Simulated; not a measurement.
**C: rattled cells**

This session takes C and sets out to compute energies and forces of randomly disturbed cells.

A COD entry behind a cell of this session may itself be a prediction, so a difference from it is no test against experiment.

Method: DFT PBE, scalar-relativistic, plane waves, PAW.

## Step 1: The starting structure

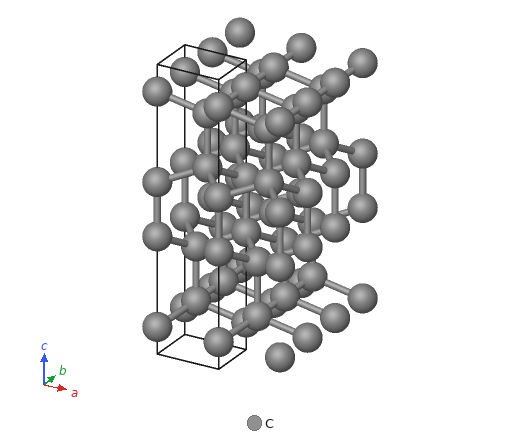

Start, viewed slightly off an axis; carbon grey. 2×3×1 cells are drawn. Atoms on the faces are drawn again on the opposite ones.

Structure file:

```cif
data_structure
_symmetry_space_group_name_H-M 'P6_3/mmc'
_symmetry_Int_Tables_number 194
_cell_length_a 2.5221
_cell_length_b 2.5221
_cell_length_c 8.2371
_cell_angle_alpha 90.000
_cell_angle_beta 90.000
_cell_angle_gamma 120.000
_cell_volume 45.38
loop_
_atom_site_label
_atom_site_type_symbol
_atom_site_symmetry_multiplicity
_atom_site_Wyckoff_symbol
_atom_site_fract_x
_atom_site_fract_y
_atom_site_fract_z
_atom_site_occupancy
C1 C 4 e 0.00000 0.00000 0.09375 1
C2 C 4 f 0.33333 0.66667 0.15625 1
```

The cell is taken as given, not relaxed at this level.

## Step 2: Zero of energy

Reference values: F = -2006.3695 eV; pressure 2.26 GPa; largest force 0.329 eV/Å; gap on the mesh 4.42 eV. It was computed beforehand with the settings of the runs below.

## Step 3: The scan: rattled cells

All atoms are moved at random with no net shift, in some cells together with a random strain.

## Step 4: Point rms move = 0.478 Å

Input file input.yaml:

```yaml
crystal:
  lattice:
    - [2.5373036528, 0.0238241147, -0.0071681284]
    - [-1.2480195378, 2.183247385, -0.0091602211]
    - [-0.0234108949, -0.0480614746, 8.1447034307]
  atoms:
    - { symbol: C, position: [0.0837925009, -0.0788875057, 0.0828686013] }
    - { symbol: C, position: [0.2309580368, 0.1610571195, 0.5815275437] }
    - { symbol: C, position: [-0.1846094499, -0.2153992205, 0.4202808975] }
    - { symbol: C, position: [-0.253531726, -0.0361660799, 0.9156036684] }
    - { symbol: C, position: [0.2649699568, 0.5422534322, 0.1371627903] }
    - { symbol: C, position: [0.606230877, 0.2970219589, 0.6761900702] }
    - { symbol: C, position: [0.320413712, 0.844625126, 0.3182898222] }
    - { symbol: C, position: [0.9317760925, 0.4854951695, 0.8680766065] }
basis:
  ecutwfc: 420
kpoints:
  mp_grid: { grid: [12, 12, 4] }
hamiltonian:
  xc: pbe
scf:
  occupations: { method: gaussian, width: 0.05 }
output:
  forces: true
  stress: true
  eigenvalues: true
```

On the command line:

```
> dft run input.yaml --threads 2 --pin off --max-ram 5120MiB --backend cpu --events-out ev --progress --plain --runs-dir out
```

What it wrote, cut to the lines that bear on the results:

```text
Warning: RAYON_NUM_THREADS=2 ignored (pool sized by the plan → 2); use --threads N
[...]
Pseudopotentials: kind: paw
Pseudopotential: C, paw, valence charge 4, recommended cutoff 420 eV (normal), C.paw
Functional definition: PBE
[...]
Crystal: 8 atoms, lattice volume = 45.358 Å³
Basis set: ecut = 420 eV, 905 PW (Γ), exchange–correlation on 36×36×120 points (8 copies of the dense FFT grid, shifted against one another)
Bands: 24, of which v1, the nominal top of the filled ones, is band 16 counted from 1 (15 counted from 0)
Symmetry: 1 space group operations
Space group: P1 (ITA 1), of the structure as read, at distance tolerance 3.6e-5 Å
k-points: 292 of 576 (time reversal used)
[...]
SCF iter   1: F=—  HF=-1987.812001 eV  |F-HF|=—  |Δ(HF+E_count)|=         —  Δρ=2.61e-2  dr2=1.08e0  ethr=1.77e-3  ⟨swp⟩=6.3  Hψ=35128  notcnv=0  defer=28
[...]
SCF iter   7: F=-1987.688296 eV  HF=-1987.688296 eV  |F-HF|=1.01e-8  |Δ(HF+E_count)|=   1.52e-7  Δρ=2.02e-5  dr2=7.53e-8  ethr=3.13e-10  ⟨swp⟩=8.8  Hψ=35930  notcnv=0
[...]
SCF converged after 7 iterations
Free energy (F): -1987.688296 eV
[...]
E sigma→0 (E₀):  -1987.687420 eV
Entropy (-TS):   -0.001753 eV (-0.219 meV/atom)
Fermi energy:    14.384128 eV
[...]
--- Forces (eV/Å), atoms counted from 1 ---
  atom   1  C    -10.08826728     4.04326491    -1.02067429
  atom   2  C    -13.77360235    -4.84794759   -11.07931662
  atom   3  C      1.74286115     2.51590340    -2.26828067
  atom   4  C      5.05721177   -12.98159255     3.50766299
  atom   5  C      4.52367704     0.23799663     6.73109981
  atom   6  C     13.55035683     4.14392792    10.20025270
  atom   7  C      2.79874105    -3.38563576     3.41826726
  atom   8  C     -3.81105059    10.27407214    -9.48914001
[...]
--- Stress (GPa, compression-positive) ---
       46.738482      -1.462508       7.230851
       -1.462493      97.236725     -35.356744
        7.230832     -35.356717      77.790575
  P = ⅓ Tr σ = 73.9219 GPa (739.219 kbar)
--- Band table (eV; the first three rows and the last of 292) ---
  k-point 0: bands = ["-9.4490", "-6.4496", "-6.2335", "-2.5278", "-0.0267", "5.5351", "6.0617", "6.6261", "7.8472", "10.2877", "11.5054", "13.1348", "13.7688", "14.0084", "14.9552", "15.1308", "15.6238", "15.8794", "16.9616", "18.3971", "19.2110", "20.1666", "20.5017", "22.3035"]
[...]
```

It took 9.2 s on 2 threads of Intel Xeon Platinum 8488C (Sapphire Rapids), shared host; peak memory 0.62 GiB.

## Step 5: rms move = 0.433 Å

Input file input.yaml:

```yaml
crystal:
  lattice:
    - [2.5557015189, -0.0040144283, -0.0070937588]
    - [-1.2813273563, 2.2153173428, 0.0043363631]
    - [-0.0231680058, 0.002977315, 8.1575490819]
  atoms:
    - { symbol: C, position: [-0.0974511105, 0.0122621485, 0.0763457443] }
    - { symbol: C, position: [0.0641424815, 0.1197306716, 0.5644159354] }
    - { symbol: C, position: [0.0512108913, -0.0690569032, 0.4102390048] }
    - { symbol: C, position: [-0.012858952, 0.0544017589, 0.9087980347] }
    - { symbol: C, position: [0.3843716018, 0.594058153, 0.1253543799] }
    - { symbol: C, position: [0.7174056798, 0.1213509601, 0.6947006255] }
    - { symbol: C, position: [0.4240716906, 0.9119987409, 0.3393447503] }
    - { symbol: C, position: [0.4691077176, 0.2552544702, 0.8808015251] }
basis:
  ecutwfc: 420
kpoints:
  mp_grid: { grid: [12, 12, 4] }
hamiltonian:
  xc: pbe
scf:
  occupations: { method: gaussian, width: 0.05 }
output:
  forces: true
  stress: true
  eigenvalues: true
```

On the command line:

```
> dft run input.yaml --threads 2 --pin off --max-ram 5120MiB --backend cpu --events-out ev --progress --plain --runs-dir out
```

What it wrote, cut to the lines that bear on the results:

```text
Warning: RAYON_NUM_THREADS=2 ignored (pool sized by the plan → 2); use --threads N
[...]
Pseudopotentials: kind: paw
Pseudopotential: C, paw, valence charge 4, recommended cutoff 420 eV (normal), C.paw
Functional definition: PBE
[...]
Crystal: 8 atoms, lattice volume = 46.143 Å³
Basis set: ecut = 420 eV, 929 PW (Γ), exchange–correlation on 36×36×120 points (8 copies of the dense FFT grid, shifted against one another)
Bands: 24, of which v1, the nominal top of the filled ones, is band 16 counted from 1 (15 counted from 0)
Symmetry: 1 space group operations
Space group: P1 (ITA 1), of the structure as read, at distance tolerance 3.6e-5 Å
k-points: 292 of 576 (time reversal used)
[...]
SCF iter   1: F=—  HF=-1984.794807 eV  |F-HF|=—  |Δ(HF+E_count)|=         —  Δρ=2.54e-2  dr2=7.52e-1  ethr=1.77e-3  ⟨swp⟩=6.3  Hψ=35935  notcnv=0  defer=21
[...]
SCF iter   8: F=-1984.718392 eV  HF=-1984.718392 eV  |F-HF|=3.20e-9  |Δ(HF+E_count)|=   1.03e-8  Δρ=4.53e-6  dr2=8.11e-9  ethr=3.13e-10  ⟨swp⟩=9.5  Hψ=29898  notcnv=0
[...]
SCF converged after 8 iterations
Free energy (F): -1984.718392 eV
[...]
E sigma→0 (E₀):  -1984.717493 eV
Entropy (-TS):   -0.001797 eV (-0.225 meV/atom)
Fermi energy:    13.709810 eV
[...]
--- Forces (eV/Å), atoms counted from 1 ---
  atom   1  C      4.63049623     2.79635157     1.34451289
  atom   2  C      0.78362142    -0.63388517     8.91459689
  atom   3  C    -18.19651986     1.79363958     6.92164727
  atom   4  C    -23.06279973   -12.48554525     4.56840565
  atom   5  C     -6.54650351    -0.75965081     9.19756438
  atom   6  C     -3.86167698     0.86474898    -5.00471458
  atom   7  C     18.29362705    -3.60229926   -12.49236579
  atom   8  C     27.95973657    12.02665007   -13.44972616
[...]
--- Stress (GPa, compression-positive) ---
      151.570307      34.000922     -35.870070
       34.000926      94.639430     -31.928491
      -35.870067     -31.928484      82.970164
  P = ⅓ Tr σ = 109.7266 GPa (1097.266 kbar)
--- Band table (eV; the first three rows and the last of 292) ---
[... band rows left out ...]
[...]
```

Run time: 10 s. Hardware: 2 threads of Intel Xeon Platinum 8488C (Sapphire Rapids), shared host; peak memory 0.62 GiB.

## Step 6: Point rms move = 0.276 Å

Input file input.yaml:

```yaml
crystal:
  lattice:
    - [2.4251070183, -0.0108231831, -0.0570736808]
    - [-1.2219266606, 2.2057599994, 0.0074594677]
    - [-0.1864009482, -0.0794873608, 8.818604602]
  atoms:
    - { symbol: C, position: [0.0688872791, 0.0362594551, 0.0977101012] }
    - { symbol: C, position: [-0.0597245609, -0.0944202309, 0.6006249336] }
    - { symbol: C, position: [-0.1042390429, -0.0578165107, 0.402615739] }
    - { symbol: C, position: [0.0449079494, 0.0814979027, 0.8969510933] }
    - { symbol: C, position: [0.3351047252, 0.7084167165, 0.142978139] }
    - { symbol: C, position: [0.6687560386, 0.3102911378, 0.6507363127] }
    - { symbol: C, position: [0.424042195, 0.5564874633, 0.3754616137] }
    - { symbol: C, position: [0.6222654165, 0.4592840663, 0.8329220675] }
basis:
  ecutwfc: 420
kpoints:
  mp_grid: { grid: [12, 12, 4] }
hamiltonian:
  xc: pbe
scf:
  occupations: { method: gaussian, width: 0.05 }
output:
  forces: true
  stress: true
  eigenvalues: true
```

On the command line:

```
> dft run input.yaml --threads 2 --pin off --max-ram 5120MiB --backend cpu --events-out ev --progress --plain --runs-dir out
```

What it wrote, cut to the lines that bear on the results:

```text
[...]
SCF converged after 8 iterations
Free energy (F): -1995.711547 eV
[...]
E sigma→0 (E₀):  -1995.711367 eV
Entropy (-TS):   -0.000359 eV (-0.045 meV/atom)
Fermi energy:    14.122807 eV
[...]
--- Forces (eV/Å), atoms counted from 1 ---
  atom   1  C     -8.42366022     3.04435375    -2.29370801
  atom   2  C      1.38192000     6.38315658    -1.36305293
  atom   3  C     16.44957599    18.46602773     9.01217351
  atom   4  C     -4.66089427    -0.40295864     0.72906948
  atom   5  C      8.67520864    -3.36239481     1.40711460
  atom   6  C     -2.74392840    -4.20314005     1.66163603
  atom   7  C    -17.34494909   -17.75348379   -10.07106968
  atom   8  C      6.66675486    -2.17144632     0.91773240
[...]
--- Stress (GPa, compression-positive) ---
      101.953963      21.978657      19.795128
       21.978684      49.423051       8.978842
       19.795146       8.978851      -0.244629
  P = ⅓ Tr σ = 50.3775 GPa (503.775 kbar)
--- Band table (eV; the first three rows and the last of 292) ---
  k-point 0: bands = ["-8.9782", "-7.3918", "-7.0252", "-4.4949", "0.2200", "4.4127", "5.3211", "6.0342", "8.2341", "8.8014", "9.0631", "12.2865", "13.1719", "13.5482", "13.6552", "14.5062", "15.5716", "16.4791", "17.7454", "17.8583", "19.3611", "20.4838", "21.1861", "21.4544"]
[...]
```

Wall time 10 s (2 threads of Intel Xeon Platinum 8488C (Sapphire Rapids), shared host); peak memory 0.62 GiB.

## Step 7: Point rms move = 0.516 Å

Input file input.yaml:

```yaml
crystal:
  lattice:
    - [2.4259189954, 0.1726674387, -0.020822409]
    - [-1.0634251093, 2.1473119077, -0.1547687319]
    - [-0.06800537, -0.6229295, 8.2538874199]
  atoms:
    - { symbol: C, position: [0.0338938504, -0.2416034086, 0.0641644743] }
    - { symbol: C, position: [0.0275037799, 0.3046928978, 0.5256812039] }
    - { symbol: C, position: [-0.0194189978, 0.0117619969, 0.3929351183] }
    - { symbol: C, position: [0.0457978751, -0.0127308676, 0.9107781005] }
    - { symbol: C, position: [0.2673778154, 0.536071969, 0.2146046452] }
    - { symbol: C, position: [0.7867153258, 0.3762996815, 0.633561535] }
    - { symbol: C, position: [0.2029892274, 0.6000524785, 0.3895867915] }
    - { symbol: C, position: [0.6551411238, 0.4254552523, 0.8686881313] }
basis:
  ecutwfc: 420
kpoints:
  mp_grid: { grid: [12, 12, 4] }
hamiltonian:
  xc: pbe
scf:
  occupations: { method: gaussian, width: 0.05 }
output:
  forces: true
  stress: true
  eigenvalues: true
```

On the command line:

```
> dft run input.yaml --threads 2 --pin off --max-ram 5120MiB --backend cpu --events-out ev --progress --plain --runs-dir out
```

What it wrote, cut to the lines that bear on the results:

```text
Warning: RAYON_NUM_THREADS=2 ignored (pool sized by the plan → 2); use --threads N
[...]
Pseudopotentials: kind: paw
Pseudopotential: C, paw, valence charge 4, recommended cutoff 420 eV (normal), C.paw
Functional definition: PBE
[...]
Crystal: 8 atoms, lattice volume = 44.263 Å³
Basis set: ecut = 420 eV, 851 PW (Γ), exchange–correlation on 36×36×120 points (8 copies of the dense FFT grid, shifted against one another)
Bands: 24, of which v1, the nominal top of the filled ones, is band 16 counted from 1 (15 counted from 0)
Symmetry: 1 space group operations
Space group: P1 (ITA 1), of the structure as read, at distance tolerance 3.5e-5 Å
k-points: 292 of 576 (time reversal used)
[...]
SCF iter   1: F=—  HF=-1979.529602 eV  |F-HF|=—  |Δ(HF+E_count)|=         —  Δρ=3.43e-2  dr2=9.19e-1  ethr=1.77e-3  ⟨swp⟩=6.1  Hψ=36047  notcnv=0  defer=69
[...]
SCF iter   8: F=-1979.398487 eV  HF=-1979.398487 eV  |F-HF|=1.74e-9  |Δ(HF+E_count)|=   8.50e-8  Δρ=5.48e-6  dr2=9.16e-9  ethr=3.13e-10  ⟨swp⟩=10.4  Hψ=32485  notcnv=0
[...]
SCF converged after 8 iterations
Free energy (F): -1979.398487 eV
[...]
E sigma→0 (E₀):  -1979.397155 eV
Entropy (-TS):   -0.002663 eV (-0.333 meV/atom)
Fermi energy:    14.640820 eV
[...]
--- Forces (eV/Å), atoms counted from 1 ---
  atom   1  C     -0.20963882     2.90720542     7.62884360
  atom   2  C      9.97926779     3.08767684     2.61750412
  atom   3  C     -4.34912613    -7.81574034    -5.97207882
  atom   4  C     -1.24761707     7.16522951     1.31624879
  atom   5  C      0.27642674    -0.54346270   -11.55611822
  atom   6  C    -13.55829235     0.18550432    19.41237846
  atom   7  C      5.57716661     3.57841576    -9.37834941
  atom   8  C      3.53179929    -8.56486805    -4.06833137
[...]
--- Stress (GPa, compression-positive) ---
      118.539845     -28.015763     -63.293066
      -28.015763     152.272348      38.814743
      -63.293063      38.814734     151.552538
  P = ⅓ Tr σ = 140.7882 GPa (1407.882 kbar)
--- Band table (eV; the first three rows and the last of 292) ---
[... band rows left out ...]
[...]
```

Run time: 9.4 s. Hardware: 2 threads of Intel Xeon Platinum 8488C (Sapphire Rapids), shared host; peak memory 0.61 GiB.

## Step 8: rms move = 0.042 Å

Input file input.yaml:

```yaml
crystal:
  lattice:
    - [2.5220988435, 0.0, 0.0]
    - [-1.2610494217, 2.1842016693, 0.0]
    - [0.0, 0.0, 8.2371]
  atoms:
    - { symbol: C, position: [-0.0075453492, 0.0126083826, 0.0904834649] }
    - { symbol: C, position: [-0.0087504146, -0.0190217532, 0.5928514506] }
    - { symbol: C, position: [0.0125722576, -0.0126897397, 0.4063965108] }
    - { symbol: C, position: [0.0023254009, -0.0074498299, 0.9062053794] }
    - { symbol: C, position: [0.3510839906, 0.680280886, 0.1569529392] }
    - { symbol: C, position: [0.6760493537, 0.3418440742, 0.6556718642] }
    - { symbol: C, position: [0.3251777401, 0.6654529317, 0.345559798] }
    - { symbol: C, position: [0.6490870209, 0.3389750484, 0.8458785928] }
basis:
  ecutwfc: 420
kpoints:
  mp_grid: { grid: [12, 12, 4] }
hamiltonian:
  xc: pbe
scf:
  occupations: { method: gaussian, width: 0.05 }
output:
  forces: true
  stress: true
  eigenvalues: true
  write_density: true
  write_potential: true
  elf: true
  volumetric_format: npy
```

On the command line:

```
> dft run input.yaml --threads 2 --pin off --max-ram 5120MiB --backend cpu --events-out ev --progress --plain --runs-dir out
```

What it wrote, cut to the lines that bear on the results:

```text
[...]
SCF converged after 6 iterations
Free energy (F): -2006.026331 eV
[...]
E sigma→0 (E₀):  -2006.026331 eV
Fermi energy:    15.939941 eV
[...]
--- Forces (eV/Å), atoms counted from 1 ---
  atom   1  C      2.07106621    -0.04805554     1.19936639
  atom   2  C      0.55328250     2.07398935    -0.02188361
  atom   3  C     -2.55378796     0.91345065     0.64912053
  atom   4  C     -2.21669734     1.00428567     0.53456870
  atom   5  C     -2.03163425    -0.47117932    -0.88141772
  atom   6  C     -0.64903417    -1.98546706     0.11756602
  atom   7  C      2.50428064    -0.79047004    -0.67416813
  atom   8  C      2.32252326    -0.69655225    -0.92315100
[...]
--- Stress (GPa, compression-positive) ---
        0.448566       0.085206      -2.093745
        0.085206       0.603045      -0.559512
       -2.093743      -0.559512      10.848844
  P = ⅓ Tr σ = 3.9668 GPa (39.668 kbar)
--- Band table (eV; the first three rows and the last of 292) ---
  k-point 0: bands = ["-8.1913", "-6.5865", "-6.3550", "-2.3839", "-0.0928", "6.5923", "6.8329", "9.9621", "10.2536", "11.2168", "11.4174", "11.7871", "12.1988", "13.0159", "13.5390", "14.1234", "18.0810", "18.5286", "19.2274", "19.8994", "20.2459", "20.7004", "21.2209", "21.5295"]
[...]
```

Wall time 11 s (2 threads of Intel Xeon Platinum 8488C (Sapphire Rapids), shared host); peak memory 0.63 GiB.

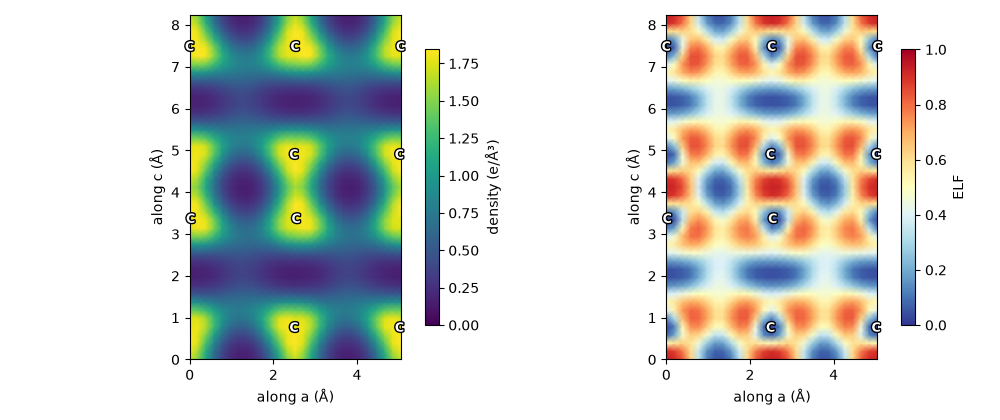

Density (left) and ELF (right) in a lattice plane of the grid's cell (edges 2.52 and 8.24 Å, at 0.013 of the third edge), which holds C. Only atoms in the plane are labelled. Both are smooth fields of the valence electrons: close to the nuclei they are not physical.

Outside the cores ELF peaks at 0.95 on the C–C line, 0.7 Å from C.

## Step 9: Point rms move = 0.161 Å

Input file input.yaml:

```yaml
crystal:
  lattice:
    - [2.5114757365, -0.0046737072, -0.0213560753]
    - [-1.2597854174, 2.1780320676, -0.0054395289]
    - [-0.0697483084, -0.0607828523, 8.0891010165]
  atoms:
    - { symbol: C, position: [-0.0621656433, -0.0317579701, 0.098322478] }
    - { symbol: C, position: [-0.0573926279, 0.0023359256, 0.6069407003] }
    - { symbol: C, position: [8.4755e-06, 0.0305771481, 0.4225489284] }
    - { symbol: C, position: [0.0924716673, 0.051960832, 0.8827921186] }
    - { symbol: C, position: [0.3308066847, 0.6990469831, 0.1583958148] }
    - { symbol: C, position: [0.6457918038, 0.2748355412, 0.6583612642] }
    - { symbol: C, position: [0.3462586444, 0.6321942122, 0.3329285566] }
    - { symbol: C, position: [0.7042209956, 0.3408073279, 0.8397101391] }
basis:
  ecutwfc: 420
kpoints:
  mp_grid: { grid: [12, 12, 4] }
hamiltonian:
  xc: pbe
scf:
  occupations: { method: gaussian, width: 0.05 }
output:
  forces: true
  stress: true
  eigenvalues: true
```

On the command line:

```
> dft run input.yaml --threads 2 --pin off --max-ram 5120MiB --backend cpu --events-out ev --progress --plain --runs-dir out
```

What it wrote, cut to the lines that bear on the results:

```text
Warning: RAYON_NUM_THREADS=2 ignored (pool sized by the plan → 2); use --threads N
[...]
Pseudopotentials: kind: paw
Pseudopotential: C, paw, valence charge 4, recommended cutoff 420 eV (normal), C.paw
Functional definition: PBE
[...]
Crystal: 8 atoms, lattice volume = 44.195 Å³
Basis set: ecut = 420 eV, 865 PW (Γ), exchange–correlation on 36×36×120 points (8 copies of the dense FFT grid, shifted against one another)
Bands: 24, of which v1, the nominal top of the filled ones, is band 16 counted from 1 (15 counted from 0)
Symmetry: 1 space group operations
Space group: P1 (ITA 1), of the structure as read, at distance tolerance 3.5e-5 Å
k-points: 292 of 576 (time reversal used)
[...]
SCF iter   1: F=—  HF=-2001.576084 eV  |F-HF|=—  |Δ(HF+E_count)|=         —  Δρ=7.82e-3  dr2=2.83e-2  ethr=1.77e-3  ⟨swp⟩=6.0  Hψ=34719  notcnv=0  defer=155
[...]
SCF iter   6: F=-2001.571148 eV  HF=-2001.571148 eV  |F-HF|=2.68e-10  |Δ(HF+E_count)|=   5.13e-8  Δρ=7.30e-6  dr2=9.47e-9  ethr=3.13e-10  ⟨swp⟩=9.2  Hψ=30297  notcnv=0
[...]
SCF converged after 6 iterations
Free energy (F): -2001.571148 eV
[...]
E sigma→0 (E₀):  -2001.571147 eV
Entropy (-TS):   -0.000001 eV (-0.000 meV/atom)
Fermi energy:    16.133811 eV
[...]
--- Forces (eV/Å), atoms counted from 1 ---
  atom   1  C      4.62682037     4.61994969    -3.29255369
  atom   2  C      9.05041954    -5.00025768    -6.52216329
  atom   3  C      0.61036777    -3.08701274    -5.83063641
  atom   4  C     -5.68342559    -4.89142178     8.22953652
  atom   5  C     -2.51903042    -4.35557694    -1.79119231
  atom   6  C     -8.21526853     6.18064357     1.58007370
  atom   7  C     -1.62068288     3.26596987     8.58076750
  atom   8  C      3.75079724     3.26771231    -0.95386123
[...]
--- Stress (GPa, compression-positive) ---
       34.346084      -4.553794      -1.531701
       -4.553793      13.266887       6.672270
       -1.531703       6.672272      58.836117
  P = ⅓ Tr σ = 35.4830 GPa (354.830 kbar)
--- Band table (eV; the first three rows and the last of 292) ---
[... band rows left out ...]
[...]
```

It took 8.4 s on 2 threads of Intel Xeon Platinum 8488C (Sapphire Rapids), shared host; peak memory 0.61 GiB.

[end of part 1 of 2]
